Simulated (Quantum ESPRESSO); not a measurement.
# InP (F-43m): zone-centre phonons, part 2 of 2

Which modes does InP (F-43m) have at the zone centre?

Quantum ESPRESSO 7.5; DFT LDA, scalar-relativistic, plane waves, PseudoDojo norm-conserving pseudopotentials.

So far. Step 2 (A first look): A gap of 0.48 eV opens on this mesh, so the crystal is taken as an insulator; the start stands at -1.4 GPa. Step 4 (Self-consistent run for the response): The cell stands at 0.004 GPa, close enough for phonons. The relaxed cell has a = 5.823 Å (conventional setting).

The database entry behind the starting cell differs from later determinations by our own check (0.1 to 0.3 % short, probably kX units), so it need not match the best structure at ambient conditions.

## Step 5: Zone-centre response

At q = 0 one unit cell holds all displacements; symmetry groups them into irreducible representations that are solved one by one. The response to a field gives ε∞ and the Born charges, which polar modes need.

Input file ph.in:

```
phonons
&inputph
   prefix = 'x'
   outdir = './tmp'
   fildyn = 'g.dyn'
   tr2_ph = 1.0d-18
   epsil = .true.
/
0.000000000000 0.000000000000 0.000000000000
```

The run is started by

```
OMP_NUM_THREADS=1 mpirun -n 4 ph.x -nk 4 -in ph.in > ph.out
```

What it wrote:

```text
[banners, grids, parts of the stress and lines that vanish by symmetry left out]
[banner, memory and clock lines left out]
Program PHONON v.7.5

     ./tmp/x.save/

     IMPORTANT: XC functional enforced from input :
     Exchange-correlation= PW
                           (   1   4   0   0   0   0   0)
     Any further DFT definition will be discarded
     Please, verify this is what you really want

     G-vector sticks info

     Reading collected, re-writing distributed wavefunctions in ./tmp/

     Number and degeneracy of irreps per q-point
       N         xq(1)         xq(2)         xq(3)   N irreps
       1   0.000000000   0.000000000   0.000000000       2
        3   3

     Calculation of q =    0.0000000   0.0000000   0.0000000

     phonons

     bravais-lattice index     =            0
     lattice parameter (alat)  =       7.7803  a.u.
     unit-cell volume          =     333.0223 (a.u.)^3
     number of atoms/cell      =            2
     number of atomic types    =            2
     kinetic-energy cut-off    =      77.0000  Ry
     charge density cut-off    =     308.0000  Ry
     convergence threshold     =      1.0E-18
     beta                      =       0.7000
     number of iterations used =            4
     Exchange-correlation= PW
                           (   1   4   0   0   0   0   0)

     celldm(1)=    7.78030  celldm(2)=    0.00000  celldm(3)=    0.00000
     celldm(4)=    0.00000  celldm(5)=    0.00000  celldm(6)=    0.00000

     crystal axes: (cart. coord. in units of alat)
               a(1) = ( -0.7071  0.0000  0.7071 )
               a(2) = (  0.0000  0.7071  0.7071 )
               a(3) = ( -0.7071  0.7071  0.0000 )

     reciprocal axes: (cart. coord. in units 2 pi/alat)
               b(1) = ( -0.7071 -0.7071  0.7071 )
               b(2) = (  0.7071  0.7071  0.7071 )
               b(3) = ( -0.7071  0.7071 -0.7071 )

     Atoms inside the unit cell:

     Cartesian axes

     site n.  atom      mass           positions (alat units)
        1  In    114.8180   tau(    1) = (    0.00000    0.00000    0.00000  )
        2  P      30.9738   tau(    2) = (   -0.35355    0.35355    0.35355  )

     Computing dynamical matrix for
                    q = (   0.0000000   0.0000000   0.0000000 )

     25 Sym.Ops. (with q -> -q+G )

     G cutoff =  472.2622  (  30467 G-vectors)     FFT grid: ( 45, 45, 45)
     number of k points=    72
                       cart. coord. in units 2pi/alat
        k(    1) = (   0.0000000   0.0000000   0.0000000), wk =   0.0011574
        k(    2) = (  -0.0589256   0.0589256  -0.0589256), wk =   0.0092593
        k(    3) = (  -0.1178511   0.1178511  -0.1178511), wk =   0.0092593
        [... further k-points left out ...]

     PseudoPot. # 1 for In read from file:
     ./pseudo/In.upf
     Pseudo is Norm-conserving + core correction, Zval = 13.0
     Using radial grid of 1894 points,  6 beta functions with:
                l(1) =   0
                l(2) =   0
                l(3) =   1
                l(4) =   1
                l(5) =   2
                l(6) =   2

     PseudoPot. # 2 for P  read from file:
     ./pseudo/P.upf
     Pseudo is Norm-conserving + core correction, Zval =  5.0
     Using radial grid of 1298 points,  6 beta functions with:
                l(1) =   0
                l(2) =   0
                l(3) =   1
                l(4) =   1
                l(5) =   2
                l(6) =   2

     Mode symmetry, T_d (-43m)  point group:

     Electric field:
     Dielectric constant
     Born effective charges as d Force / d E

     Atomic displacements:
     There are    2 irreducible representations

     Representation     1      3 modes -  To be done

     Representation     2      3 modes -  To be done

     Alpha used in Ewald sum =   2.8000

     Electric Fields Calculation

      iter #   1   av.it.:   8.6
      thresh= 1.000E-02 alpha_mix =  0.700 |ddv_scf|^2 =  1.848E-07

      iter #   2   av.it.:  15.7
      thresh= 4.299E-05 alpha_mix =  0.700 |ddv_scf|^2 =  1.802E-08

      iter #   3   av.it.:  15.8
      thresh= 1.343E-05 alpha_mix =  0.700 |ddv_scf|^2 =  2.638E-10

      iter #   4   av.it.:  16.3
      thresh= 1.624E-06 alpha_mix =  0.700 |ddv_scf|^2 =  4.246E-11

      iter #   5   av.it.:  15.7
      thresh= 6.516E-07 alpha_mix =  0.700 |ddv_scf|^2 =  8.169E-13

      iter #   6   av.it.:  15.3
      thresh= 9.038E-08 alpha_mix =  0.700 |ddv_scf|^2 =  1.116E-14

      iter #   7   av.it.:  15.7
      thresh= 1.057E-08 alpha_mix =  0.700 |ddv_scf|^2 =  2.367E-16

      iter #   8   av.it.:  15.9
      thresh= 1.539E-09 alpha_mix =  0.700 |ddv_scf|^2 =  4.448E-19

     End of electric fields calculation

          Dielectric constant in cartesian axis

          (      13.168823839      -0.000000000      -0.000000000 )
          (      -0.000000000      13.168823839      -0.000000000 )
          (       0.000000000       0.000000000      13.168823839 )

          Effective charges (d Force / dE) in cartesian axis without acoustic sum rule applied (asr)

           atom    1  In    Mean Z*:        2.46931
      Ex  (        2.46931        0.00000       -0.00000 )
      Ey  (        0.00000        2.46931        0.00000 )
      Ez  (        0.00000        0.00000        2.46931 )
           atom    2  P     Mean Z*:       -2.49180
      Ex  (       -2.49180        0.00000        0.00000 )
      Ey  (        0.00000       -2.49180       -0.00000 )
      Ez  (        0.00000       -0.00000       -2.49180 )

          Effective charges Sum: Mean:       -0.02250
             -0.02250        0.00000        0.00000
              0.00000       -0.02250        0.00000
              0.00000       -0.00000       -0.02250

          Effective charges (d Force / dE) in cartesian axis with asr applied:
           atom    1  In    Mean Z*:        2.48055
      E*x (        2.48055       -0.00000       -0.00000 )
      E*y (       -0.00000        2.48055        0.00000 )
      E*z (       -0.00000        0.00000        2.48055 )
           atom    2  P     Mean Z*:       -2.48055
      E*x (       -2.48055        0.00000        0.00000 )
      E*y (        0.00000       -2.48055       -0.00000 )
      E*z (        0.00000       -0.00000       -2.48055 )

     Representation #   1 modes #   1   2   3

     Self-consistent Calculation

      iter #   1   av.it.:   7.1
      thresh= 1.000E-02 alpha_mix =  0.700 |ddv_scf|^2 =  5.447E-08

      iter #   2   av.it.:  15.9
      thresh= 2.334E-05 alpha_mix =  0.700 |ddv_scf|^2 =  6.549E-09

      iter #   3   av.it.:  15.8
      thresh= 8.092E-06 alpha_mix =  0.700 |ddv_scf|^2 =  8.649E-11

      iter #   4   av.it.:  16.2
      thresh= 9.300E-07 alpha_mix =  0.700 |ddv_scf|^2 =  1.096E-11

      iter #   5   av.it.:  15.9
      thresh= 3.311E-07 alpha_mix =  0.700 |ddv_scf|^2 =  3.898E-14

      iter #   6   av.it.:  15.7
      thresh= 1.974E-08 alpha_mix =  0.700 |ddv_scf|^2 =  2.948E-16

[...]
End of self-consistent calculation

     Convergence has been achieved

     Representation #   2 modes #   4   5   6

     Self-consistent Calculation

[...]
iter #   3   av.it.:  16.1
      thresh= 7.662E-05 alpha_mix =  0.700 |ddv_scf|^2 =  4.246E-10

      iter #   4   av.it.:  16.2
      thresh= 2.061E-06 alpha_mix =  0.700 |ddv_scf|^2 =  7.939E-12

      iter #   5   av.it.:  15.4
      thresh= 2.818E-07 alpha_mix =  0.700 |ddv_scf|^2 =  7.426E-13

      iter #   6   av.it.:  16.0
      thresh= 8.617E-08 alpha_mix =  0.700 |ddv_scf|^2 =  3.722E-15

      iter #   7   av.it.:  15.5
      thresh= 6.101E-09 alpha_mix =  0.700 |ddv_scf|^2 =  1.116E-16

      iter #   8   av.it.:  16.0
      thresh= 1.056E-09 alpha_mix =  0.700 |ddv_scf|^2 =  1.715E-18

      iter #   9   av.it.:  15.8
      thresh= 1.310E-10 alpha_mix =  0.700 |ddv_scf|^2 =  6.948E-20

     End of self-consistent calculation

     Convergence has been achieved

     Number of q in the star =    1
     List of q in the star:
          1   0.000000000   0.000000000   0.000000000

          Dielectric constant in cartesian axis

          (      13.168823839      -0.000000000      -0.000000000 )
          (      -0.000000000      13.168823839      -0.000000000 )
          (       0.000000000       0.000000000      13.168823839 )

          Effective charges (d Force / dE) in cartesian axis without acoustic sum rule applied (asr)

           atom    1  In    Mean Z*:        2.46931
      Ex  (        2.46931        0.00000       -0.00000 )
      Ey  (        0.00000        2.46931        0.00000 )
      Ez  (        0.00000        0.00000        2.46931 )
           atom    2  P     Mean Z*:       -2.49180
      Ex  (       -2.49180        0.00000        0.00000 )
      Ey  (        0.00000       -2.49180       -0.00000 )
      Ez  (        0.00000       -0.00000       -2.49180 )

          Effective charges Sum: Mean:       -0.02250
             -0.02250        0.00000        0.00000
              0.00000       -0.02250        0.00000
              0.00000       -0.00000       -0.02250

          Effective charges (d Force / dE) in cartesian axis with asr applied:
           atom    1  In    Mean Z*:        2.48055
      E*x (        2.48055       -0.00000       -0.00000 )
      E*y (       -0.00000        2.48055        0.00000 )
      E*z (       -0.00000        0.00000        2.48055 )
           atom    2  P     Mean Z*:       -2.48055
      E*x (       -2.48055        0.00000        0.00000 )
      E*y (        0.00000       -2.48055       -0.00000 )
      E*z (        0.00000       -0.00000       -2.48055 )

     Diagonalizing the dynamical matrix

     q = (    0.000000000   0.000000000   0.000000000 )

 **************************************************************************
     freq (    1) =       0.061432 [THz] =       2.049143 [cm-1]
     freq (    2) =       0.061432 [THz] =       2.049143 [cm-1]
     freq (    3) =       0.061432 [THz] =       2.049143 [cm-1]
     freq (    4) =       9.119899 [THz] =     304.207076 [cm-1]
     freq (    5) =       9.119899 [THz] =     304.207076 [cm-1]
     freq (    6) =       9.119899 [THz] =     304.207076 [cm-1]
 **************************************************************************

     Mode symmetry, T_d (-43m)  point group:

     freq (   1-   3) =          2.0  [cm-1]   --> T_2  G_15 P_4   I+R
     freq (   4-   6) =        304.2  [cm-1]   --> T_2  G_15 P_4   I+R
```

Run time: 7.5 min. Hardware: 4 MPI ranks of Arm Neoverse V1, shared host.

This step gave:

| Property | Result |
| --- | --- |
| miss of the charge sum rule | 0.02249 e |
| largest acoustic frequency at the zone centre before the sum rule | 2.05 cm⁻¹ |
| highest optical zone-centre mode (no LO-TO term) | 304.2 cm⁻¹ |
| lowest optical zone-centre mode | 304.2 cm⁻¹ |
| mean high-frequency dielectric constant | 13.17 |
| largest Born charge in size (third of the trace) | 2.492 e |

Born charge (rows field, columns displacement), before the sum rule (e), principal values of the symmetric part by kind of site:

| atom | atoms with these values | low | middle | high | mean |
| --- | --- | --- | --- | --- | --- |
| In1 | 1 | 2.47 | 2.47 | 2.47 | 2.47 |
| P2 | 1 | -2.49 | -2.49 | -2.49 | -2.49 |

In full for P2:

```
-2.49  0.00  0.00
 0.00 -2.49  0.00
 0.00  0.00 -2.49
```

High-frequency dielectric tensor:

```
13.17  0.00  0.00
 0.00 13.17  0.00
 0.00  0.00 13.17
```

The acoustic modes at Γ come out as far as 2.0 cm⁻¹ from zero, where they should vanish, a small numerical error; the Born charges miss their sum rule by 0.022 e, which is fair.

## Step 6: Zone-centre analysis

A rigid shift of the crystal must cost nothing, but grids and finite bases break this; the acoustic sum rule is imposed before the matrix is diagonalised again. With Born charges the intensities follow, and the static dielectric tensor.

Input file dynmat.in:

```
&input
   fildyn = 'g.dyn'
   asr = 'simple'
   fileig = 'dynmat.eig'
   lperm = .true.
/
```

The run is started by

```
dynmat.x -in dynmat.in > dynmat.out
```

What it wrote:

```text
[banner, memory and clock lines left out]
Program DYNMAT v.7.5

     Reading Dynamical Matrix from file g.dyn
     ...Force constants read
     ...epsilon and Z* read
     A direction for q was not specified:TO-LO splitting will be absent

     Polarizability (A^3 units)
     multiply by 0.197774 for Clausius-Mossotti correction
        47.787622   -0.000000    0.000000
        -0.000000   47.787622    0.000000
        -0.000000   -0.000000   47.787622

     IR activities are in (D/A)^2/amu units

# mode   [cm-1]    [THz]      IR
    1     -0.00   -0.0000    0.0000
    2      0.00    0.0000    0.0000
    3      0.00    0.0000    0.0000
    4    304.20    9.1198    5.8196
    5    304.20    9.1198    5.8196
    6    304.20    9.1198    5.8196

Electronic dielectric permittivity tensor (relative, adimensional)
        13.168824   -0.000000    0.000000
        -0.000000   13.168824    0.000000
        -0.000000   -0.000000   13.168824

 ... with zone-center polar mode contributions
        15.886766   -0.000000   -0.000000
        -0.000000   15.886766    0.000000
        -0.000000    0.000000   15.886766
```

Wall time 0.46 s (1 thread).

Read from the output:

```
mean static dielectric constant : 15.89
```

Unit eigenvectors of the mass-weighted matrix after the sum rule; no LO-TO term. The modes at Γ (shares of kinetic energy by element, %):

| mode | frequency (cm⁻¹) | symmetry | In % | P % |
| --- | --- | --- | --- | --- |
| 1 | 0.0 | acoustic | 79 | 21 |
| 2 | 0.0 | acoustic | 79 | 21 |
| 3 | 0.0 | acoustic | 79 | 21 |
| 4 | 304.2 | T2 | 21 | 79 |
| 5 | 304.2 | T2 | 21 | 79 |
| 6 | 304.2 | T2 | 21 | 79 |

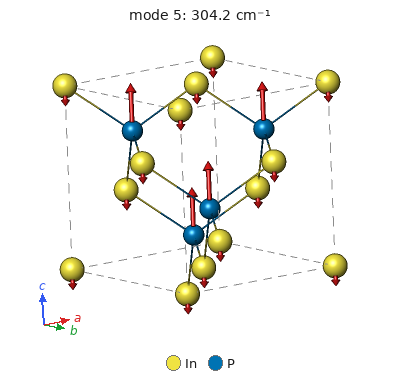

Displacement patterns of mode 5 at Γ; arrows are exaggerated. Bonds to atoms that aren't drawn are left out. Some periodic images of atoms are drawn too.

Degenerate modes summed, no LO-TO term. Lines of the infrared spectrum (strongest = 100):

| position (cm⁻¹) | lines merged | label | IR intensity, relative |
| --- | --- | --- | --- |
| 304 | 3 | T2 | 100 |

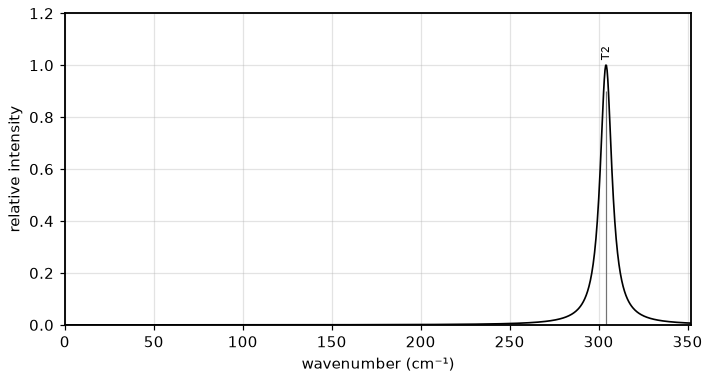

The infrared spectrum, broadened with Lorentzians of width 8 cm⁻¹; bars mark the lines.

Static dielectric tensor (ions relaxed, fixed cell):

```
15.89  0.00  0.00
 0.00 15.89  0.00
 0.00  0.00 15.89
```

The rule moves no optical mode by more than 0.1 cm⁻¹.

## Step 7: Modes along a direction of q (1 0 0)

A longitudinal polar mode sets up a macroscopic field that stiffens it; the term hangs on the direction from which q goes to zero.

Input file dynmat.in:

```
&input
   fildyn = 'g.dyn'
   asr = 'simple'
   fileig = 'dynmat.eig'
   q(1) = 1.0
   q(2) = 0.0
   q(3) = 0.0
/
```

The run is started by

```
dynmat.x -in dynmat.in > dynmat.out
```

What it wrote:

```text
[banner, memory and clock lines left out]
Program DYNMAT v.7.5

     Reading Dynamical Matrix from file g.dyn
     ...Force constants read
     ...epsilon and Z* read

     Polarizability (A^3 units)
     multiply by 0.197774 for Clausius-Mossotti correction
        47.787622   -0.000000    0.000000
        -0.000000   47.787622    0.000000
        -0.000000   -0.000000   47.787622

     IR activities are in (D/A)^2/amu units

# mode   [cm-1]    [THz]      IR
    1     -0.00   -0.0000    0.0000
    2      0.00    0.0000    0.0000
    3      0.00    0.0000    0.0000
    4    304.20    9.1198    5.8196
    5    304.20    9.1198    5.8196
    6    334.13   10.0168    5.8196
```

The job ended after 0.45 s (1 thread).

This step gave:

| Item | Value |
| --- | --- |
| highest mode moved by the LO-TO term | 334.1 cm⁻¹ |

Zone-centre frequencies as printed; negative means imaginary. Modes:

| mode | frequency (cm⁻¹) |
| --- | --- |
| 1 | 0 |
| 2 | 0 |
| 3 | 0 |
| 4 | 304.2 |
| 5 | 304.2 |
| 6 | 334.1 |

The field moves one mode, from 304 to 334 cm⁻¹; the others stay.

## Step 8: Outcome

```yaml
space_group_after_relaxation: F-43m
volume_per_atom: 24.7 Å³
gap_on_the_k_mesh: 0.595 eV
highest_optical_zone_centre_mode_no_lo_to_term: 304.2 cm⁻¹
highest_mode_moved_by_the_lo_to_term_probably_not_converged_in_the_k_mesh: 334.1 cm⁻¹
mean_high_frequency_dielectric_constant_probably_not_converged_in_the_k_mesh: 13.2
largest_born_charge_in_size_third_of_the_trace_probably_not_converged_in_the_k_mesh: 2.49 e
mean_static_dielectric_constant_probably_not_converged_in_the_k_mesh: 15.9
imaginary_optical_modes_at_the_zone_centre_no_q_mesh_in_this_session: none
```

At the LDA level the optical modes of InP (F-43m) at the zone centre (no LO-TO term) lie at 304 cm⁻¹. Along the directions run, the highest mode that the macroscopic field moves lies at 334 cm⁻¹. Lattice motion raises the mean dielectric constant from 13.17 to 15.89. ε∞, the Born charges and what follows from them are probably not converged in the k mesh. The Lyddane-Sachs-Teller relation holds: (ωLO/ωTO)² is 1.21 and ε₀/ε∞ is 1.21. These are harmonic frequencies at zero temperature: anharmonic shifts and linewidths and thermal expansion are left out.

Calculation against experiment:

```
             quantity  measured  LDA PseudoDojo norm-conserving, Quantum ESPRESSO
Raman mode, TO (cm⁻¹)     306.9                                      304 (-0.9 %)
```

Measured values from pmc:9331096 (2022).

How well it matches: The Raman mode is off by -0.9 %: good agreement. The grades are ours: good and fair within 3 and 7 % for the Raman mode. For Raman mode the calculation has a static lattice, without zero-point motion or thermal expansion. Limits of convergence are named above.

[Host names and launcher messages were left out of these logs when they were recorded.]

[Logs are printed without paths, hosts, clocks, repeated set-up lines and the standing remarks that a program may print on its own settings, such as how far it seeks lower states.]

[Hosts, paths, dates, database ids (printed as entryN), source tags and the programs' standing remarks are cut or masked in the printed files.]
